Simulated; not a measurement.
# Cost against accuracy in the optics of TiSeO (model structure), part 2 of 2

How far do the settings move the optical read-outs of TiSeO (model structure)? The cell was made here by substitution or stacking, whether or not such a phase is known.

DFT, PBE, plane-wave PAW, default files, scalar-relativistic, independent-particle optical response without local fields.

So far. Step 4 (Uniaxial strain, x -2.0 %): The strongest peak goes from 5.05 to 5.25 eV, at 1.4 times the base run's time. Step 6 (Settings drawn wide): The strongest peak stays at 5.05 eV, at 1.3 times the base run's time.

### 7. Line width, 0.3 eV

Only the lines' width or shape changes, not the transitions.

Input file input.yaml:

```yaml
crystal:
  lattice:
    - [3.2279797483, -2.9e-09, 0.0]
    - [-1.6139898716, 2.7955124664, 0.0]
    - [0.0, 0.0, 29.1081358591]
  atoms:
    - { symbol: Se, position: [0.6666666667, 0.3333333333, 0.3724790521] }
    - { symbol: Ti, position: [0.0, 0.0, 0.311873066] }
    - { symbol: O, position: [0.3333333333, 0.6666666667, 0.2865888349] }
  periodic: [true, true, false]
kpoints:
  mp_grid: { grid: [12, 12, 1] }
scf:
  occupations: { method: fermi_dirac, width: 0.05 }
hamiltonian:
  xc: pbe
  pseudopotentials: { kind: paw }
output:
  optics:
    e_range: [0, 15]
    de: 0.05
    sigma: 0.3
    drude_damping: 0.1
    nscf_kmesh: { grid: [24, 24, 1] }
    bands: { spectra_wanted_up_to: 15 }
```

Started as:

```bash
$ dft run input.yaml --threads 4 --pin off --max-ram 8192MiB --backend cpu --events-out ev --progress --plain --runs-dir out
```

Numbers of over 12 decimals in the logs are rounded to 6 here.

Log:

```text
[...]
Crystal: 3 atoms, lattice volume = 262.668 Å³
Basis set: ecut = 420 eV, 5233 PW (Γ)
Bands: 21, of which v1, the nominal top of the filled ones, is band 17 counted from 1 (16 counted from 0)
[...]
k-points: 19 of 144 (time reversal used)
[...]
SCF 1 converged in 11 iterations: F = -8539.614654 eV  dr2 = 4.46e-12
[...]
SCF converged after 11 iterations
Free energy (F): -8539.614654 eV
[...]
Fermi energy:    -4.341942 eV
[...]
(head of the table of spectra)
# intraband_term = drude
# n_periodic_directions = 2
[...]
# eps1_interband_at_0_completed(xx yy zz) = 8.321883 8.321883 2.365840
# k_sum = mesh_cells
# eps2_relative_error = 0.0001
# drude_weight_relative_error = 0.0023
# eps1_interband_at_0_relative_error = 0.0037
# f_sum_interband_n_eff(xx yy zz) = 16.500939 16.500939 16.239983
# f_sum_interband_n_eff_momentum_only(xx yy zz) = 14.328409 14.328409 14.144871
# fermi_ev = -4.361944
# fermi_mp_grid = 24 24 1
# fermi_mp_shift = 0 0 0
# occupation_method = fermi_dirac
# smearing_width_ev = 5e-2
# drude_damping_ev = 1e-1
[...]
# drude_plasma_energy_ev(xx yy zz) = 0.464885 0.464885 0.000000
# f_sum_intraband_n_eff(xx yy zz) = 0.041170 0.041170 0.000000
# f_sum_n_eff(xx yy zz) = 16.542109 16.542109 16.239983 of n_electrons = 34.000000
```

Wall time 88 s (4 threads of Intel Xeon Platinum 8488C (Sapphire Rapids), shared host); peak memory 2.4 GiB.

Read-outs, printed or worked out from the files:

| Quantity | Value |
| --- | --- |
| strongest absorbance peak | 5.195 eV |
| peak absorbance | 13.68 % |
| bands summed | 79 |
| spectra valid up to | 23.61 eV |
| program's estimate of the k-sum error in Im epsilon | 0.01 % |
| electrons in the f-sum | 16.54 |

The absorbance of the free sheet has structure finer than the step of the table below, so its rows give means over 1 eV, whole bins alone (the curve runs from 0.3 to 15 eV). Peaks (eV: height): base run 0.7: 8.40, 2.8: 11.5, 5.0: 17.4, 6.7: 10.5, 8.9: 13.7, 9.6: 12.0, 11.2: 8.19; line width, 0.3 eV 2.7: 8.89, 5.2: 13.7, 8.9: 11.9.

The runs together. Table of absorbance of the free sheet by photon energy; means over each step:

| photon energy (eV) | base run (%) | line width, 0.3 eV (%) |
| --- | --- | --- |
| 1 | 7.03 | 6.61 |
| 2 | 6.27 | 6.55 |
| 3 | 7.07 | 6.94 |
| 4 | 4.99 | 5.18 |
| 5 | 11.5 | 11.4 |
| 6 | 9.42 | 9.64 |
| 7 | 4.72 | 4.76 |
| 8 | 7.79 | 7.69 |
| 9 | 11.1 | 11.2 |
| 10 | 9.42 | 9.34 |
| 11 | 6.79 | 6.86 |
| 12 | 5.90 | 5.95 |
| 13 | 5.86 | 5.85 |
| 14 | 5.62 | 5.65 |

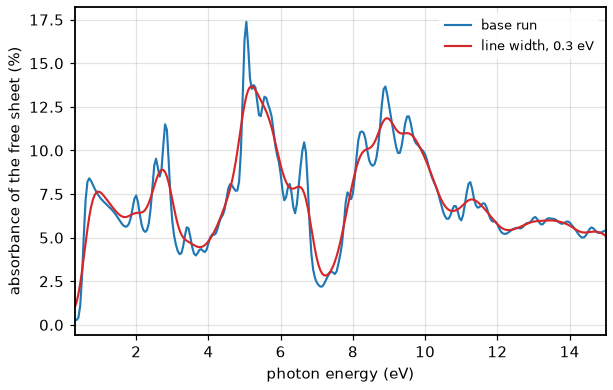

Absorbance of the free sheet, plotted against photon energy.

The strongest peak goes from 5.05 to 5.19 eV, in 74 % of the base run's time.

### 8. Functional PBEsol

Another local or semilocal functional on the same cell shows how much of the result is the choice of functional.

This step: DFT, PBEsol, plane-wave PAW, default files, scalar-relativistic, independent-particle optical response without local fields.

input.yaml: that of step 7 with these lines changed.

```diff
@@ -15,3 +15,3 @@
 hamiltonian:
-  xc: pbe
+  xc: pbesol
   pseudopotentials: { kind: paw }
@@ -21,3 +21,3 @@
     de: 0.05
-    sigma: 0.3
+    sigma: 0.1
     drude_damping: 0.1
```

Log:

```text
[...]
Crystal: 3 atoms, lattice volume = 262.668 Å³
Basis set: ecut = 420 eV, 5233 PW (Γ)
Bands: 21, of which v1, the nominal top of the filled ones, is band 17 counted from 1 (16 counted from 0)
[...]
k-points: 19 of 144 (time reversal used)
[...]
SCF 1 converged in 13 iterations: F = -8462.403295 eV  dr2 = 6.08e-13
[...]
SCF converged after 13 iterations
Free energy (F): -8462.403295 eV
[...]
Fermi energy:    -4.417989 eV
[...]
(head of the table of spectra)
# intraband_term = drude
# n_periodic_directions = 2
[...]
# eps1_interband_at_0_completed(xx yy zz) = 9.940764 9.940764 2.359092
# k_sum = mesh_cells
# eps2_relative_error = 0.0003
# drude_weight_relative_error = 0.0019
# eps1_interband_at_0_relative_error = 0.0053
# f_sum_interband_n_eff(xx yy zz) = 16.340875 16.340875 16.092113
# f_sum_interband_n_eff_momentum_only(xx yy zz) = 14.237155 14.237155 14.078062
# fermi_ev = -4.436017
# fermi_mp_grid = 24 24 1
# fermi_mp_shift = 0 0 0
# occupation_method = fermi_dirac
# smearing_width_ev = 5e-2
# drude_damping_ev = 1e-1
[...]
# drude_plasma_energy_ev(xx yy zz) = 0.513638 0.513638 0.000000
# f_sum_intraband_n_eff(xx yy zz) = 0.050258 0.050258 0.000000
# f_sum_n_eff(xx yy zz) = 16.391133 16.391133 16.092113 of n_electrons = 34.000000
```

Wall time 85 s (4 threads); peak memory 2.4 GiB.

Read-outs, printed or worked out from the files:

- strongest absorbance peak: 5.065 eV
- peak absorbance: 17.71 %
- bands summed: 75
- spectra valid up to: 23.24 eV
- program's estimate of the k-sum error in Im epsilon: 0.03 %
- electrons in the f-sum: 16.39

The absorbance of the free sheet has structure finer than the step of the table below, so its rows give means over 0.5 eV, whole bins alone (the curve runs from 0.3 to 15 eV). Peaks (eV: height): base run 0.70: 8.40, 2.80: 11.5, 5.05: 17.4, 6.65: 10.5, 8.90: 13.7, 9.55: 12.0, 11.25: 8.19; functional PBEsol 0.70: 8.47, 2.80: 12.1, 5.05: 17.6, 6.65: 10.3, 8.95: 14.2, 11.20: 8.29.

The runs together. The absorbance of the free sheet by photon energy; means over each step:

| photon energy (eV) | base run (%) | functional PBEsol (%) |
| --- | --- | --- |
| 1.0 | 7.38 | 7.49 |
| 1.5 | 6.13 | 6.20 |
| 2.0 | 6.33 | 6.34 |
| 2.5 | 7.87 | 8.26 |
| 3.0 | 7.05 | 6.91 |
| 3.5 | 4.66 | 4.65 |
| 4.0 | 4.72 | 4.59 |
| 4.5 | 7.05 | 6.98 |
| 5.0 | 12.7 | 12.6 |
| 5.5 | 12.7 | 12.9 |
| 6.0 | 8.93 | 9.12 |
| 6.5 | 8.32 | 8.28 |
| 7.0 | 3.25 | 3.54 |
| 7.5 | 3.42 | 3.16 |
| 8.0 | 8.49 | 8.77 |
| 8.5 | 9.96 | 10.7 |
| 9.0 | 12.0 | 12.3 |
| 9.5 | 11.0 | 11.2 |
| 10.0 | 9.52 | 9.11 |
| 10.5 | 6.81 | 6.53 |
| 11.0 | 6.85 | 6.93 |
| 11.5 | 7.03 | 6.90 |
| 12.0 | 5.68 | 5.63 |
| 12.5 | 5.49 | 5.37 |
| 13.0 | 5.93 | 5.86 |
| 13.5 | 6.00 | 5.86 |
| 14.0 | 5.70 | 5.65 |
| 14.5 | 5.28 | 5.20 |

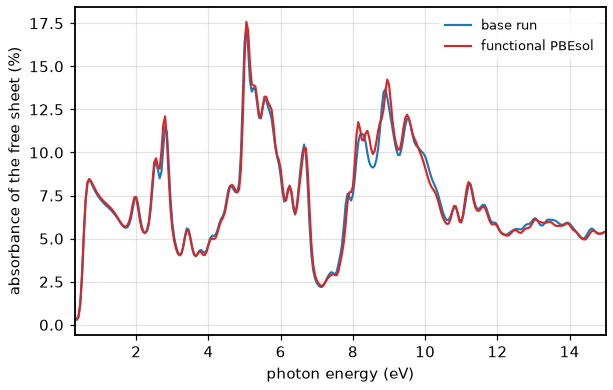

Absorbance of the free sheet against photon energy.

The strongest peak goes from 5.05 to 5.07 eV, in 72 % of the base run's time.

### 9. Runs side by side

Missteps, static runs and runs along another axis are left out of this table.

Times are for 4 threads of Intel Xeon Platinum 8488C (Sapphire Rapids), shared host. The series side by side:

| no. | run | strongest absorbance peak (eV) | time | memory (GiB) |
| --- | --- | --- | --- | --- |
| 1 | spectrum | 5.046 | 2 min | 2.3 |
| 2 | uniaxial strain, x -2.0 % | 5.252 | 2.7 min | 3.0 |
| 3 | settings drawn wide | 5.046 | 2.5 min | 3.6 |
| 4 | line width, 0.3 eV | 5.195 | 88 s | 2.4 |
| 5 | functional PBEsol | 5.065 | 85 s | 2.4 |

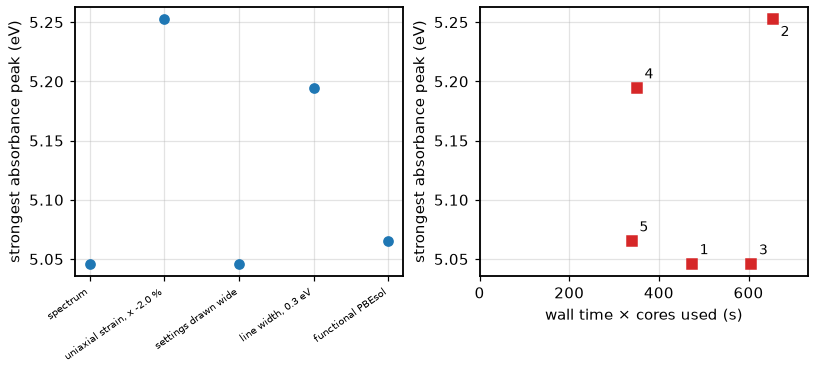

The series as plots; the last panel sets the first result against cost, with the runs numbered as in the table.

### 10. Results

- strongest absorbance peak: 5.05 eV
- peak absorbance: 17.4 %

In words: In the base run the highest peak of the absorbance, the carriers’ rise at the lowest energies apart, is 17.4 % of normally incident light, at 5.05 eV (E ∥ x, up to 15 eV). The carriers' damping of 0.1 eV is typed, not computed; it shapes the response at the lowest energies. The run has no spin polarisation; magnetic order or correlation, untested here, could change the spectrum. In the base run the cell is 29.1 Å high, and the in-plane polarisability is (ε − 1) times that height over 4π; a run in another cell uses its own height. The gap is so small that the smearing puts carriers across it; at a true gap they would be absent, and excitons are missing too. The Fermi-Dirac width of 0.05 eV acts as an electron temperature of 580 K in the carriers' term.

[Logs are printed without paths, hosts, clocks, repeated set-up lines and the standing remarks that a program may print on its own settings, such as how far it seeks lower states.]

[Hosts, paths, dates, database ids (printed as entryN), source tags and the programs' standing remarks are cut or masked in the printed files.]
